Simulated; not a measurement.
# C₃H₅ClGe: one molecule under many settings

Aim: run C₃H₅ClGe under a spread of inputs, and see what each costs and gives.

Method: the settings change from run to run; program: unnamed code, Gaussian basis.

### 1 The geometry

An earlier PBE0-D4 in a triple-zeta def2 set relaxation fixed the geometry.

10 atoms, charge 0, spin multiplicity 1.

Atoms are counted from 1 here; the program's logs count them from 0.

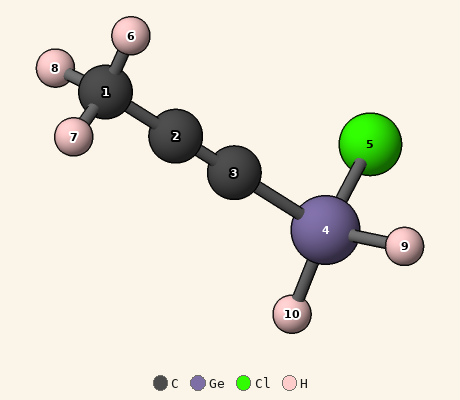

The structure; carbon dark grey, germanium purple, chlorine green, hydrogen pink; atoms are numbered from 1 in the order of the file.

Geometry (Å):

```xyz
10

C    -1.4032   -1.7374    0.4863
C    -0.4779   -0.6593    0.2125
C     0.2909    0.2428   -0.0201
Ge    1.4926    1.6439   -0.3778
Cl    0.6187    2.9204   -1.8805
H    -2.2939   -1.3637    0.9968
H    -0.9382   -2.4942    1.1226
H    -1.7188   -2.2205   -0.4415
H     1.7105    2.5099    0.8657
H     2.8022    1.1070   -0.9609
```

### 2 B2GP-PLYP/def2-SVPD

Set apart from the defaults: charge -1, multiplicity 2.

Input file in.yaml:

```yaml
crystal:
  periodic: [false, false, false]
  atoms:
    - {symbol: C, position_ang: [-1.403176, -1.737383, 0.486274]}
    - {symbol: C, position_ang: [-0.477871, -0.659255, 0.212529]}
    - {symbol: C, position_ang: [0.290876, 0.242751, -0.020082]}
    - {symbol: Ge, position_ang: [1.492572, 1.643947, -0.377789]}
    - {symbol: Cl, position_ang: [0.618685, 2.920356, -1.880480]}
    - {symbol: H, position_ang: [-2.293930, -1.363725, 0.996772]}
    - {symbol: H, position_ang: [-0.938168, -2.494186, 1.122583]}
    - {symbol: H, position_ang: [-1.718848, -2.220517, -0.441461]}
    - {symbol: H, position_ang: [1.710525, 2.509921, 0.865662]}
    - {symbol: H, position_ang: [2.802237, 1.106991, -0.960909]}
basis:
  gaussian: {orbitals: def2-SVPD}
total_charge: -1
magnetization: {spin_polarized: true, initial_magnetization: 1}
hamiltonian: {xc: {name: B2GP-PLYP}}
output: {forces: true}
```

The run is started by

```
> dft run in.yaml --threads 4 --pin off --events-out ev --progress --plain --max-ram 10444MiB
```

What it wrote, cut to the lines that bear on the results:

```text
Functional definition: B2GP-PLYP
  name "B2GP-PLYP"
  cite "Karton, Tarnopolsky, Lamère, Schatz & Martin, J. Phys. Chem. A 112, 12868 (2008) doi:10.1021/jp801805p"
  cite "Becke, Phys. Rev. A 38, 3098 (1988) doi:10.1103/PhysRevA.38.3098"
  cite "Lee, Yang & Parr, Phys. Rev. B 37, 785 (1988) doi:10.1103/PhysRevB.37.785"
[...]
1616 factors; integrals over basis functions are off by at most 1.3e-3 eV
[...]
mean field -72186.14775995 eV, -2652.7920006498 hartree, gradient 7.9e-6 eV, S^2 0.764302; 6 other end points of the search recorded, 0 dependent functions left out
17 core orbitals not correlated: weight in the atoms' cores, before any rotation towards them, 1.000 or more for the frozen orbitals, at most 0.000 for the correlated occupied ones
reference -72186.14790708 eV, -2652.7920060567 hartree; 20, 19 occupied and 128, 129 virtual orbitals, 1616 factors
second order -25.67775420 eV of doubles, -0.00000000 eV of singles
[...]
Total energy: -72195.39189859 eV, -2653.1317164790 hartree
Atom 0 at    -1.403176    -1.737383     0.486274 Å, force     0.078049     0.137995    -0.076622 eV/Å
Atom 1 at    -0.477871    -0.659255     0.212529 Å, force    -1.954130    -1.445390     0.015349 eV/Å
Atom 2 at     0.290876     0.242751    -0.020082 Å, force     2.232069     1.644759     0.068626 eV/Å
Atom 3 at     1.492572     1.643947    -0.377789 Å, force     1.319766    -1.925463     2.261315 eV/Å
Atom 4 at     0.618685     2.920356    -1.880480 Å, force    -1.436034     2.270471    -2.600767 eV/Å
Atom 5 at    -2.293930    -1.363725     0.996772 Å, force    -0.202148    -0.014099     0.091595 eV/Å
Atom 6 at    -0.938168    -2.494186     1.122583 Å, force     0.068621    -0.447885     0.299746 eV/Å
Atom 7 at    -1.718848    -2.220517    -0.441461 Å, force    -0.148356    -0.180911    -0.115494 eV/Å
Atom 8 at     1.710525     2.509921     0.865662 Å, force     0.039039    -0.042707    -0.000357 eV/Å
Atom 9 at     2.802237     1.106991    -0.960909 Å, force     0.003124     0.003229     0.056610 eV/Å
Dipole moment:    -0.352131    -0.382682     0.091015 e Å
```

Run time: 35 s. Hardware: 4 threads of Arm Neoverse V1, shared host; peak memory 0.99 GiB.

Largest force 3.739 eV/Å, ⟨S²⟩ 0.764.

### 3 B3LYP5/def2-TZVP

Options: charge -1, multiplicity 2, restricted open-shell orbitals, finite nuclei.

Edit in.yaml of step 2 so:

```diff
@@ -14,6 +14,5 @@
 basis:
-  gaussian: {orbitals: def2-SVPD}
+  gaussian: {orbitals: def2-TZVP, nuclear_model: gaussian}
 total_charge: -1
-magnetization: {spin_polarized: true, initial_magnetization: 1}
-hamiltonian: {xc: {name: B2GP-PLYP}}
-output: {forces: true}
+magnetization: {spin_polarized: false, initial_magnetization: 1}
+hamiltonian: {xc: {name: B3LYP5}}
```

Same command.

What it wrote, cut to the lines that bear on the results:

```text
Functional definition: B3LYP5
  name "B3LYP5"
  cite "Stephens, Devlin, Chabalowski & Frisch, J. Phys. Chem. 98, 11623 (1994) doi:10.1021/j100096a001"
  cite "Becke, Phys. Rev. A 38, 3098 (1988) doi:10.1103/PhysRevA.38.3098"
  cite "Lee, Yang & Parr, Phys. Rev. B 37, 785 (1988) doi:10.1103/PhysRevB.37.785"
  cite "Vosko, Wilk & Nusair, Can. J. Phys. 58, 1200 (1980) doi:10.1139/p80-159"
[...]
1412 factors; their error is unknown
[...]
mean field -72227.38489223 eV, -2654.3074373097 hartree, gradient 2.0e-5 eV, S^2 0.750000; 10 other end points of the search recorded, 0 dependent functions left out
reference -72227.38518263 eV, -2654.3074479818 hartree; 37, 36 occupied and 171, 172 virtual orbitals, 1412 factors
Total energy: -72227.38518263 eV, -2654.3074479818 hartree
```

Wall time 16 s (4 threads of Arm Neoverse V1, shared host); peak memory 1 GiB.

### 4 PBE/STO-3G

This run has atoms shaken by 0.08 Å.

Input file in.yaml:

```yaml
crystal:
  periodic: [false, false, false]
  atoms:
    - {symbol: C, position_ang: [-1.443445, -1.755824, 0.439234]}
    - {symbol: C, position_ang: [-0.383776, -0.703621, 0.275083]}
    - {symbol: C, position_ang: [0.239952, 0.163347, -0.010238]}
    - {symbol: Ge, position_ang: [1.292020, 1.653216, -0.437938]}
    - {symbol: Cl, position_ang: [0.616167, 2.988113, -1.910357]}
    - {symbol: H, position_ang: [-2.286846, -1.374953, 0.894744]}
    - {symbol: H, position_ang: [-0.940829, -2.462034, 1.250280]}
    - {symbol: H, position_ang: [-1.610216, -2.153917, -0.545274]}
    - {symbol: H, position_ang: [1.736921, 2.569871, 0.792762]}
    - {symbol: H, position_ang: [2.804921, 1.053917, -0.854027]}
basis:
  gaussian: {orbitals: STO-3G}
hamiltonian: {xc: {name: PBE}}
output: {forces: true}
```

Launched as before.

What it wrote, cut to the lines that bear on the results:

```text
Functional definition: PBE
  name "PBE"
  cite "Perdew, Burke & Ernzerhof, Phys. Rev. Lett. 77, 3865 (1996) doi:10.1103/PhysRevLett.77.3865"
  parent pbe
[...]
551 factors; integrals over basis functions are off by at most 3.7e-5 eV
[...]
mean field -71384.55687189 eV, -2623.3340788515 hartree, gradient 2.8e-5 eV, S^2 0.000000; 0 other end points of the search recorded, 0 dependent functions left out
[...]
reference -71384.55689821 eV, -2623.3340798187 hartree; 36, 36 occupied and 11, 11 virtual orbitals, 551 factors
Total energy: -71384.55689821 eV, -2623.3340798187 hartree
Atom 0 at    -1.443445    -1.755824     0.439234 Å, force     5.789940    -1.408466     2.194581 eV/Å
Atom 1 at    -0.383776    -0.703621     0.275083 Å, force   -11.740878   -13.975119     4.071261 eV/Å
Atom 2 at     0.239952     0.163347    -0.010238 Å, force    12.421189    17.307084    -5.275621 eV/Å
Atom 3 at     1.292020     1.653216    -0.437938 Å, force     2.780258    -2.630165     2.693851 eV/Å
Atom 4 at     0.616167     2.988113    -1.910357 Å, force    -0.315081     0.260128    -0.527894 eV/Å
Atom 5 at    -2.286846    -1.374953     0.894744 Å, force    -3.121795     1.469483     1.219846 eV/Å
Atom 6 at    -0.940829    -2.462034     1.250280 Å, force    -1.483800     0.473520    -2.147255 eV/Å
Atom 7 at    -1.610216    -2.153917    -0.545274 Å, force    -0.485743    -1.214616    -0.841581 eV/Å
Atom 8 at     1.736921     2.569871     0.792762 Å, force    -1.041431    -1.376357    -1.780064 eV/Å
Atom 9 at     2.804921     1.053917    -0.854027 Å, force    -2.802660     1.094508     0.392876 eV/Å
Dipole moment:    -0.002157    -0.353427     0.316228 e Å
```

Wall time 0.7 s (4 threads of Arm Neoverse V1, shared host).

Largest force 21.947 eV/Å, dipole 2.28 D.

### 5 HSE06/aug-cc-pVTZ

Input file in.yaml:

```yaml
crystal:
  periodic: [false, false, false]
  atoms:
    - {symbol: C, position_ang: [-1.403176, -1.737383, 0.486274]}
    - {symbol: C, position_ang: [-0.477871, -0.659255, 0.212529]}
    - {symbol: C, position_ang: [0.290876, 0.242751, -0.020082]}
    - {symbol: Ge, position_ang: [1.492572, 1.643947, -0.377789]}
    - {symbol: Cl, position_ang: [0.618685, 2.920356, -1.880480]}
    - {symbol: H, position_ang: [-2.293930, -1.363725, 0.996772]}
    - {symbol: H, position_ang: [-0.938168, -2.494186, 1.122583]}
    - {symbol: H, position_ang: [-1.718848, -2.220517, -0.441461]}
    - {symbol: H, position_ang: [1.710525, 2.509921, 0.865662]}
    - {symbol: H, position_ang: [2.802237, 1.106991, -0.960909]}
basis:
  gaussian: {orbitals: aug-cc-pVTZ}
hamiltonian: {xc: {name: HSE06}}
output: {forces: true}
```

The command is unchanged.

What it wrote, cut to the lines that bear on the results:

```text
Functional definition: HSE06
  name "HSE06"
  cite "Heyd, Scuseria & Ernzerhof, J. Chem. Phys. 118, 8207 (2003) doi:10.1063/1.1564060"
  cite "Krukau, Vydrov, Izmaylov & Scuseria, J. Chem. Phys. 125, 224106 (2006) doi:10.1063/1.2404663"
  cite "Heyd & Scuseria, J. Chem. Phys. 120, 7274 (2004) doi:10.1063/1.1668634"
  cite "Ernzerhof & Perdew, J. Chem. Phys. 109, 3313 (1998) doi:10.1063/1.476928"
  cite "Perdew, Burke & Ernzerhof, Phys. Rev. Lett. 77, 3865 (1996) doi:10.1103/PhysRevLett.77.3865"
  parent pbe
[...]
  # The whole range is PBE's own exchange, as in plane waves. The composition of these papers is wPBEh.
[...]
1788 factors; their error is unknown
150 factors; integrals over basis functions are off by at most 4.8e-6 eV
[...]
Atom 0 at    -1.403176    -1.737383     0.486274 Å, force    -0.008012    -0.009333     0.002951 eV/Å
Atom 1 at    -0.477871    -0.659255     0.212529 Å, force    -0.014152    -0.016185     0.004409 eV/Å
Atom 2 at     0.290876     0.242751    -0.020082 Å, force     0.009200     0.005662     0.000682 eV/Å
Atom 3 at     1.492572     1.643947    -0.377789 Å, force     0.060128    -0.059764     0.081898 eV/Å
Atom 4 at     0.618685     2.920356    -1.880480 Å, force    -0.032005     0.066136    -0.070018 eV/Å
Atom 5 at    -2.293930    -1.363725     0.996772 Å, force     0.012746    -0.008152    -0.007469 eV/Å
Atom 6 at    -0.938168    -2.494186     1.122583 Å, force    -0.009433     0.009223    -0.009568 eV/Å
Atom 7 at    -1.718848    -2.220517    -0.441461 Å, force     0.003313     0.005607     0.015287 eV/Å
Atom 8 at     1.710525     2.509921     0.865662 Å, force    -0.003722    -0.006077    -0.021420 eV/Å
Atom 9 at     2.802237     1.106991    -0.960909 Å, force    -0.018064     0.012885     0.003250 eV/Å
Dipole moment:    -0.062695    -0.505810     0.350204 e Å
```

Run time: 15 s. Hardware: 4 threads of Arm Neoverse V1, shared host; peak memory 1.8 GiB.

Largest force 0.118 eV/Å, dipole 2.97 D.

### 6 CAM-B3LYP/aug-pcseg-2

Set apart from the defaults: D3(BJ) dispersion.

Edit in.yaml of step 5 so:

```diff
@@ -14,4 +14,3 @@
 basis:
-  gaussian: {orbitals: aug-cc-pVTZ}
-hamiltonian: {xc: {name: HSE06}}
-output: {forces: true}
+  gaussian: {orbitals: aug-pcseg-2}
+hamiltonian: {xc: {name: CAM-B3LYP}, dispersion: d3bj}
```

Same command.

What it wrote, cut to the lines that bear on the results:

```text
Functional definition: CAM-B3LYP
  name "CAM-B3LYP"
  cite "Yanai, Tew & Handy, Chem. Phys. Lett. 393, 51 (2004) doi:10.1016/j.cplett.2004.06.011"
  cite "Iikura, Tsuneda, Yanai & Hirao, J. Chem. Phys. 115, 3540 (2001) doi:10.1063/1.1383587"
  cite "Becke, Phys. Rev. A 38, 3098 (1988) doi:10.1103/PhysRevA.38.3098"
  cite "Lee, Yang & Parr, Phys. Rev. B 37, 785 (1988) doi:10.1103/PhysRevB.37.785"
  cite "Vosko, Wilk & Nusair, Can. J. Phys. 58, 1200 (1980) doi:10.1139/p80-159"
[...]
  # Exact exchange under (alpha + beta erf(omega r))/r, Becke's under what is left of 1/r.
[...]
1709 factors; their error is unknown
730 factors; integrals over basis functions are off by at most 3.2e-5 eV
[...]
mean field -72237.91607205 eV, -2654.6944510296 hartree, gradient 4.0e-5 eV, S^2 0.000000; 0 other end points of the search recorded, 0 dependent functions left out
reference -72237.91624460 eV, -2654.6944573708 hartree; 36, 36 occupied and 326, 326 virtual orbitals, 1709 factors
Total energy: -72238.09944594 eV, -2654.7011898958 hartree
```

Run time: 13 s. Hardware: 4 threads of Arm Neoverse V1, shared host; peak memory 1.3 GiB.

(Part 1 of 2 ends here.)
